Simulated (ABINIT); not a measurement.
# Cl (Cmce): a self-consistent loop beyond G0W0, cycle by cycle

Wanted: G0W0 and self-consistent gaps of Cl (Cmce), with the cost of the cycles.

Main program and level: ABINIT 10.8.3; PBE and many-body steps on it, plane waves.

**1. The structure**

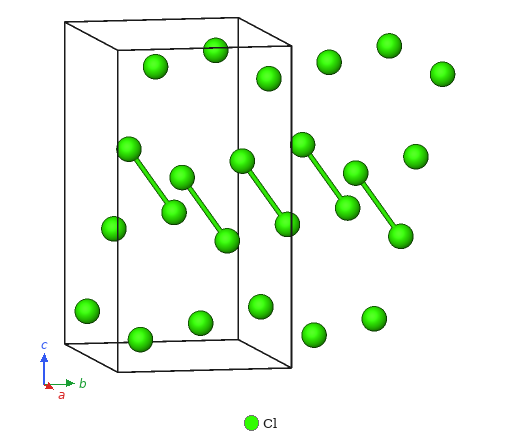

The starting structure, seen slightly off an axis (chlorine green). 1×2×1 cells are drawn. This picture shows the conventional cell, with its axes. Bonds to atoms that aren't drawn are left out. Some periodic images of atoms are drawn too.

The cell and positions come from the Crystallography Open Database and are kept as given unless a step says otherwise.

**2. Empty states on the mesh, 4×4×2 mesh, 111 bands**

This step: ABINIT 10.8.3; DFT, PBE, plane waves, norm-conserving pseudopotentials.

The sums over transitions need many empty states on a uniform mesh; this step solves for them.

run.abi reads:

```
acell 3*1.0 Angstrom
rprim 
  3.145000000000 -2.250000000000 0.000000000000
  3.145000000000 2.250000000000 0.000000000000
  0.000000000000 0.000000000000 8.210000000000
ntypat 1
znucl 17
natom 4
typat 1 1 1 1
xred 
  0.870000000000 0.130000000000 0.100000000000
  0.630000000000 0.370000000000 0.600000000000
  0.130000000000 0.870000000000 0.900000000000
  0.370000000000 0.630000000000 0.400000000000
pp_dirpath "pseudos"
pseudos "Cl.upf"
ecut 25
ngkpt 4 4 2
nshiftk 1
shiftk 0 0 0
kptopt 1
chksymbreak 0
iscf -2
irdden 1
istwfk *1
nband 111
nbdbuf 10
tolwfr 1e-09
nstep 60
prtvol 0
indata_prefix "in"
outdata_prefix "out"
tmpdata_prefix "tmp"
```

Command:

```
$ OMP_NUM_THREADS=1 mpirun -n 8 abinit run.abi > log
```

Numbers of over 12 decimals in the logs are rounded to 6 here.

Output:

```text
.Version 10.8.3 of ABINIT. v10.8.2 released Aug 2026.

 Symmetries : space group Cm c a (# 64); Bravais oC (1-face-center ortho.)
[... echo of the input left out ...]
== DATASET  1 ==================================================================
-   mpi_nproc: 8, omp_nthreads: 1 (-1 if OMP is not activated)

--- !DatasetInfo
iteration_state: {dtset: 1, }
dimensions: {natom: 4, nkpt: 14, mband: 111, nsppol: 1, nspinor: 1, nspden: 1, mpw: 4726, }
cutoff_energies: {ecut:  25.0, pawecutdg:  -1.0, }
[...]
1.48100    1.53866    1.54060    1.54433    1.55707    1.56311    1.56991    1.57106
   1.58904    1.58996    1.59901    1.59923    1.60042    1.60063    1.63677    1.63964
   1.64306    1.65242    1.67894    1.68372    1.70064    1.70793    1.71910
 prteigrs : prtvol=0 or 1, do not print more k-points.

== END DATASET(S) ==============================================================
================================================================================

 -outvars: echo values of variables after computation  --------
            nband         111
             nkpt          14
          spgroup          64
 [... the other variables as echoed above ...]

 Calculation completed.
```

Wall time 24 s (8 MPI ranks of Arm Neoverse V2, shared host); peak memory 0.65 GiB.

This step gave:

```
gap                                                           : 2.469 eV
k of the valence top                                          : 0.5, 0.5, 0
k of the conduction bottom                                    : 0, 0, 0
least direct gap                                              : 2.525 eV
k points computed                                             : 14
lowest point of the top converged band, above the valence top : 43.76 eV
```

On this mesh the gap is 2.469 eV.

The density comes from a self-consistent run that is not shown.

**3. Screening, 4×4×2 mesh, 101 bands, screening to 108.8 eV**

The RPA dielectric matrix is built and inverted for each q.

This step: RPA screening on PBE, plane waves, norm-conserving pseudopotentials.

Edit run.abi of step 2 so:

```diff
@@ -22,10 +22,11 @@
 chksymbreak 0
-iscf -2
-irdden 1
 istwfk *1
-nband 111
-nbdbuf 10
-tolwfr 1e-09
-nstep 60
-prtvol 0
+occopt 1
+irdwfk 1
+optdriver 3
+nband 101
+ecuteps 4
+inclvkb 2
+awtr 1
+symchi 1
 indata_prefix "in"
```

Output:

```text
.Version 10.8.3 of ABINIT. v10.8.2 released Aug 2026.

 Symmetries : space group Cm c a (# 64); Bravais oC (1-face-center ortho.)
[... echo of the input left out ...]
== DATASET  1 ==================================================================
-   mpi_nproc: 8, omp_nthreads: 1 (-1 if OMP is not activated)

--- !DatasetInfo
iteration_state: {dtset: 1, }
dimensions: {natom: 4, nkpt: 14, mband: 101, nsppol: 1, nspinor: 1, nspden: 1, mpw: 4726, }
cutoff_energies: {ecut:  25.0, pawecutdg:  -1.0, }
electrons: {nelect:   2.80000000E+01, charge:   0.00000000E+00, occopt:   1.00000000E+00, tsmear:   1.00000000E-02, }

 SCREENING: Calculation of the susceptibility and dielectric matrices

 Based on a program developped by R.W. Godby, V. Olevano, G. Onida, and L. Reining.
 Incorporated in ABINIT by V. Olevano, G.-M. Rignanese, and M. Torrent.
.Using double precision arithmetic ; gwpc =  8

[... cell and pseudopotentials left out ...]
--------------------------------------------------------------------------------

 ==== K-mesh for the wavefunctions ====
 Number of points in the irreducible wedge :    14
[... list of points left out ...]
 Together with  8 symmetry operations and time-reversal symmetry
 yields    32 points in the full Brillouin Zone.

 ==== Q-mesh for the screening function ====
 Number of points in the irreducible wedge :    14
[... list of points left out ...]
 Together with  8 symmetry operations and time-reversal symmetry
 yields    32 points in the full Brillouin Zone.

 setmesh: FFT mesh size selected  =    24x   24x   50
          total number of points  =        28800

 vcoul_init : cutoff-mode = AUXILIARY_FUNCTION
 q-points for optical limit:   1
     1)      0.000010    0.000020    0.000030

- screening: taking advantage of time-reversal symmetry
- Maximum band index for partially occupied states nbvw = 14
- Remaining bands to be divided among processors   nbcw = 87
- Number of bands treated by each node ~10

 Number of electrons calculated from density =   28.0000; Expected =   28.0000
 average of density, n =  0.035710
 r_s =    1.8838
 omega_plasma =   18.2284 [eV]

 calculating chi0 at frequencies [eV] :
  1    0.000000E+00    0.000000E+00
  2    0.000000E+00    1.822838E+01

--------------------------------------------------------------------------------
  q-point number  1        q = ( 0.000000, 0.000000, 0.000000) [r.l.u.]
--------------------------------------------------------------------------------
[... chi0 elements left out ...]
 For q-point:  0.000010 0.000020 0.000030
  dielectric constant =   2.8165
  dielectric constant without local fields =   3.4583

  Average fulfillment of the sum rule on Im[epsilon] for q-point    1 :     66.23  [%]
[... wings left out ...]
  q-point number  2        q = ( 0.250000, 0.000000, 0.000000) [r.l.u.]
--------------------------------------------------------------------------------
[... chi0 elements left out ...]
  Average fulfillment of the sum rule on Im[epsilon] for q-point    2 :     71.29  [%]

 [... 12 further q-points ...]
```

It took 33 s on 8 MPI ranks; peak memory 2.1 GiB; 4.4 min of CPU time.

Numbers from this step:

| Item | Value |
| --- | --- |
| ε∞ with local fields, on this mesh, along the program's q direction | 2.817 |
| the same without local fields | 3.458 |
| plasma frequency | 18.23 eV |
| plane waves in the screening matrix | 299 |

Local fields lower ε∞ by 19 %. On a Γ-centred mesh this coarse the value itself is usually too large, while a short band sum pulls it down.

**4. G0W0**

The self-energy is evaluated for the states that the input lists, and the levels follow from it, in one-shot runs by the linearised quasiparticle equation.

This step: G0W0 on PBE, plane waves, norm-conserving pseudopotentials.

Edit run.abi of step 3 so:

```diff
@@ -25,8 +25,17 @@
 irdwfk 1
-optdriver 3
+optdriver 4
 nband 101
+gwcalctyp 0
+ecutsigx 25
+symsigma 1
+nkptgw 2
+kptgw 
+  0.5000000000 0.5000000000 0.0000000000
+  0.0000000000 0.0000000000 0.0000000000
+bdgw 
+  13 16
+  13 16
 ecuteps 4
-inclvkb 2
-awtr 1
-symchi 1
+irdscr 1
+ppmodel 1
 indata_prefix "in"
```

Output:

```text
.Version 10.8.3 of ABINIT. v10.8.2 released Aug 2026.

 Symmetries : space group Cm c a (# 64); Bravais oC (1-face-center ortho.)
[... echo of the input left out ...]
== DATASET  1 ==================================================================
-   mpi_nproc: 8, omp_nthreads: 1 (-1 if OMP is not activated)

--- !DatasetInfo
iteration_state: {dtset: 1, }
dimensions: {natom: 4, nkpt: 14, mband: 101, nsppol: 1, nspinor: 1, nspden: 1, mpw: 4726, }
cutoff_energies: {ecut:  25.0, pawecutdg:  -1.0, }
electrons: {nelect:   2.80000000E+01, charge:   0.00000000E+00, occopt:   1.00000000E+00, tsmear:   1.00000000E-02, }

 SIGMA: Calculation of the GW corrections

 Based on a program developped by R.W. Godby, V. Olevano, G. Onida, and L. Reining.
 Incorporated in ABINIT by V. Olevano, G.-M. Rignanese, and M. Torrent.
.Using double precision arithmetic ; gwpc =  8

[... cell and pseudopotentials left out ...]
--------------------------------------------------------------------------------

 ==== K-mesh for the wavefunctions ====
 Number of points in the irreducible wedge :    14
[... list of points left out ...]
 Together with  8 symmetry operations and time-reversal symmetry
 yields    32 points in the full Brillouin Zone.

 ==== Q-mesh for screening function ====
 Number of points in the irreducible wedge :    14
[... list of points left out ...]
 Together with  8 symmetry operations and time-reversal symmetry
 yields    32 points in the full Brillouin Zone.

 vcoul_init : cutoff-mode = AUXILIARY_FUNCTION
 q-points for optical limit:   1
     1)      0.000010    0.000020    0.000030
 setmesh: FFT mesh size selected  =    36x   36x   72
          total number of points  =        93312

 Number of electrons calculated from density =   28.0000; Expected =   28.0000
 average of density, n =  0.035710
 r_s =    1.8838
 omega_plasma =   18.2284 [eV]

 === KS Band Gaps ===
  >>>> For spin  1
   Minimum direct gap =   2.5251 [eV], located at k-point      :   0.0000  0.0000  0.0000
   Fundamental gap    =   2.4691 [eV], Top of valence bands at :   0.5000  0.5000  0.0000
                                       Bottom of conduction at :   0.0000  0.0000  0.0000
 SIGMA fundamental parameters:
 PLASMON POLE MODEL  1
 number of plane-waves for SigmaX                 4675
 number of plane-waves for SigmaC and W            299
 number of plane-waves for wavefunctions          4675
 number of bands                                   101
 number of independent spin polarizations            1
 number of spinorial components                      1
 number of k-points in IBZ                          14
 number of q-points in IBZ                          14
 number of symmetry operations                       8
 number of k-points in BZ                           32
 number of q-points in BZ                           32
 number of frequencies for dSigma/dE                 9
 frequency step for dSigma/dE [eV]                0.25
 number of omega for Sigma on real axis              0
 max omega for Sigma on real axis  [eV]           0.00
 zcut for avoiding poles [eV]                     0.10

 EPSILON^-1 parameters (SCR file):
 dimension of the eps^-1 matrix on file            299
 dimension of the eps^-1 matrix used               299
 number of plane-waves for wavefunctions          4675
 number of bands                                   101
 number of q-points in IBZ                          14
 number of frequencies                               2
 number of real frequencies                          1
 number of imag frequencies                          1

 matrix elements of self-energy operator (all in [eV])

 Perturbative Calculation

--- !SelfEnergy_ee
iteration_state: {dtset: 1, }
kpoint     : [   0.500,    0.500,    0.000, ]
spin       : 1
KS_gap     :    2.546
QP_gap     :    5.775
Delta_QP_KS:    3.229
data: !SigmaeeData |
     Band     E0 <VxcDFT>   SigX SigC(E0)      Z dSigC/dE  Sig(E)    E-E0       E
       13  -1.186 -14.321 -18.741   2.716   0.790  -0.265 -15.668  -1.347  -2.533
       14  -0.824 -14.674 -19.122   2.694   0.793  -0.260 -16.066  -1.392  -2.216
       15   1.722 -14.106  -8.998  -2.797   0.795  -0.258 -12.269   1.837   3.560
       16   1.912 -14.243  -9.064  -2.811   0.793  -0.261 -12.365   1.878   3.790

--- !SelfEnergy_ee
iteration_state: {dtset: 1, }
kpoint     : [   0.000,    0.000,    0.000, ]
spin       : 1
KS_gap     :    2.525
QP_gap     :    5.688
Delta_QP_KS:    3.163
data: !SigmaeeData |
     Band     E0 <VxcDFT>   SigX SigC(E0)      Z dSigC/dE  Sig(E)    E-E0       E
       13  -0.970 -14.511 -19.022   2.721   0.793  -0.262 -15.930  -1.419  -2.389
       14  -0.880 -14.708 -19.184   2.726   0.792  -0.262 -16.095  -1.387  -2.267
       15   1.645 -13.980  -8.981  -2.771   0.797  -0.255 -12.204   1.776   3.421
       16   2.208 -14.626  -9.222  -2.936   0.789  -0.267 -12.679   1.948   4.155

== END DATASET(S) ==============================================================
================================================================================

 -outvars: echo values of variables after computation  --------
           etotal      0.0000000000E+00
            nband         101
             nkpt          14
          spgroup          64
 [... the other variables as echoed above ...]

 Calculation completed.
```

Run time: 7.1 s. Hardware: 8 MPI ranks; peak memory 1.9 GiB; 56 s of CPU time.

This step gave:

- G0W0 gap on the points computed: 5.637 eV
- starting gap on the mesh: 2.469 eV
- k of the valence top: 0.5, 0.5, 0
- k of the conduction bottom: 0, 0, 0
- Z at the valence top: 0.793
- Z at the conduction bottom: 0.797
- least direct G0W0 gap on the computed points: 5.688 eV

The gap on the mesh goes from 2.47 eV to 5.64 eV, a correction of +3.17 eV.

**5. QSGW, cycle 1**

This step: QSGW on PBE, plane waves, norm-conserving pseudopotentials.

Edit run.abi of step 4 so:

```diff
@@ -27,12 +27,36 @@
 nband 101
-gwcalctyp 0
+gwcalctyp 28
 ecutsigx 25
-symsigma 1
-nkptgw 2
+symsigma 0
+nkptgw 14
 kptgw 
+  0.0000000000 0.0000000000 0.0000000000
+  0.2500000000 0.0000000000 0.0000000000
+  0.5000000000 0.0000000000 0.0000000000
+  0.2500000000 0.2500000000 0.0000000000
+  0.5000000000 0.2500000000 0.0000000000
+  -0.2500000000 0.2500000000 0.0000000000
   0.5000000000 0.5000000000 0.0000000000
-  0.0000000000 0.0000000000 0.0000000000
+  0.0000000000 0.0000000000 0.5000000000
+  0.2500000000 0.0000000000 0.5000000000
+  0.5000000000 0.0000000000 0.5000000000
+  0.2500000000 0.2500000000 0.5000000000
+  0.5000000000 0.2500000000 0.5000000000
+  -0.2500000000 0.2500000000 0.5000000000
+  0.5000000000 0.5000000000 0.5000000000
 bdgw 
-  13 16
-  13 16
+  5 20
+  5 20
+  5 20
+  5 20
+  5 20
+  5 20
+  5 20
+  5 20
+  5 20
+  5 20
+  5 20
+  5 20
+  5 20
+  5 20
 ecuteps 4
@@ -40,2 +64,3 @@
 ppmodel 1
+rhoqpmix 0.3
 indata_prefix "in"
```

Output:

```text
.Version 10.8.3 of ABINIT. v10.8.2 released Aug 2026.

 Symmetries : space group Cm c a (# 64); Bravais oC (1-face-center ortho.)
[... echo of the input left out ...]
== DATASET  1 ==================================================================
-   mpi_nproc: 8, omp_nthreads: 1 (-1 if OMP is not activated)

--- !DatasetInfo
iteration_state: {dtset: 1, }
dimensions: {natom: 4, nkpt: 14, mband: 101, nsppol: 1, nspinor: 1, nspden: 1, mpw: 4726, }
cutoff_energies: {ecut:  25.0, pawecutdg:  -1.0, }
electrons: {nelect:   2.80000000E+01, charge:   0.00000000E+00, occopt:   1.00000000E+00, tsmear:   1.00000000E-02, }

 SIGMA: Calculation of the GW corrections

 Based on a program developped by R.W. Godby, V. Olevano, G. Onida, and L. Reining.
 Incorporated in ABINIT by V. Olevano, G.-M. Rignanese, and M. Torrent.
.Using double precision arithmetic ; gwpc =  8

[... cell and pseudopotentials left out ...]
--------------------------------------------------------------------------------

 ==== K-mesh for the wavefunctions ====
 Number of points in the irreducible wedge :    14
[... list of points left out ...]
 Together with  8 symmetry operations and time-reversal symmetry
 yields    32 points in the full Brillouin Zone.

 ==== Q-mesh for screening function ====
 Number of points in the irreducible wedge :    14
[... list of points left out ...]
 Together with  8 symmetry operations and time-reversal symmetry
 yields    32 points in the full Brillouin Zone.

 vcoul_init : cutoff-mode = AUXILIARY_FUNCTION
 q-points for optical limit:   1
     1)      0.000010    0.000020    0.000030
 setmesh: FFT mesh size selected  =    36x   36x   72
          total number of points  =        93312

 Number of electrons calculated from density =   28.0000; Expected =   28.0000
[...]
spin       : 1
KS_gap     :    2.832
QP_gap     :    6.805
Delta_QP_KS:    3.972
data: !SigmaeeData |
     Band     E_DFT   <VxcDFT>   E(N-1)  <Hhartree>   SigX  SigC[E(N-1)]    Z     dSigC/dE  Sig[E(N)]  DeltaE  E(N)_pert E(N)_diago
[...]
--- !SelfEnergy_ee
iteration_state: {dtset: 1, }
kpoint     : [   0.500,    0.500,    0.500, ]
spin       : 1
KS_gap     :    3.032
QP_gap     :    7.146
Delta_QP_KS:    4.114
data: !SigmaeeData |
     Band     E_DFT   <VxcDFT>   E(N-1)  <Hhartree>   SigX  SigC[E(N-1)]    Z     dSigC/dE  Sig[E(N)]  DeltaE  E(N)_pert E(N)_diago
[...]
19     9.008    -8.922     9.008    17.930    -4.230    -3.279     1.000     0.000    -7.509     1.413    10.421    10.423
       20     9.008    -8.922     9.008    17.930    -4.230    -3.279     1.000     0.000    -7.509     1.413    10.421    10.424

 New Fermi energy :        2.592274E-02 Ha ,    7.053936E-01 eV

 === QP Band Gaps ===
  >>>> For spin  1
   Minimum direct gap =   6.5084 [eV], located at k-point      :   0.0000  0.0000  0.0000
   Fundamental gap    =   6.3167 [eV], Top of valence bands at :   0.5000  0.0000  0.5000
                                       Bottom of conduction at :   0.2500  0.0000  0.0000

 writing QP data on file : out_QPS

 Convergence of QP corrections
 >>>>> For spin  1 <<<<<
.  kptgw no:  1; Maximum DeltaE = (  -1.706   0.000) for band index: 12
.  kptgw no:  2; Maximum DeltaE = (  -1.652   0.000) for band index: 12
.  kptgw no:  3; Maximum DeltaE = (  -1.740   0.000) for band index: 11
[...]
.  kptgw no: 13; Maximum DeltaE = (  -1.799   0.000) for band index: 11
.  kptgw no: 14; Maximum DeltaE = (  -1.743   0.000) for band index: 12

== END DATASET(S) ==============================================================
================================================================================

 -outvars: echo values of variables after computation  --------
           etotal      0.0000000000E+00
            nband         101
             nkpt          14
          spgroup          64
 [... the other variables as echoed above ...]

 Calculation completed.
```

Run time: 2.4 min. Hardware: 8 MPI ranks; peak memory 4.3 GiB.

Numbers from this step:

```yaml
quasiparticle_gap_on_the_mesh: 6.317 eV
gap_of_the_density_functional_on_the_mesh: 2.469 eV
k_of_the_valence_top: 0.5, 0, 0.5
k_of_the_conduction_bottom: 0.25, 0, 0
z_at_the_valence_top: 1
z_at_the_conduction_bottom: 1
least_direct_quasiparticle_gap_on_the_computed_points: 6.508 eV
```

Against G0W0 in ABINIT (4×4×2 mesh, 101 bands, screening to 108.8 eV, Godby-Needs plasmon pole), the gap moves by +0.680 eV.

(Part 1 of 3 ends here.)

[Paths, hosts, dates, memory and timing lines, banners, echoed tables and standing remarks are left out of the program output.]

[Logs are printed without paths, hosts, clocks, repeated set-up lines and the standing remarks that a program may print on its own settings, such as how far it seeks lower states.]

[Runs of the session that timed out or met a known fault of the program may be left out.]

[Hosts, paths, dates, database ids (printed as entryN), source tags and the programs' standing remarks are cut or masked in the printed files.]

[G0W0 gaps are taken among the corrected bands and points alone; a level outside them can change the order at an edge.]

[Where the unnamed code stands beside ABINIT at settings called matched, ABINIT's density can come from a denser mesh and the files from another edition; pairs whose starting gaps differed by over 0.03 eV were left out, so agreement reads better than it is.]
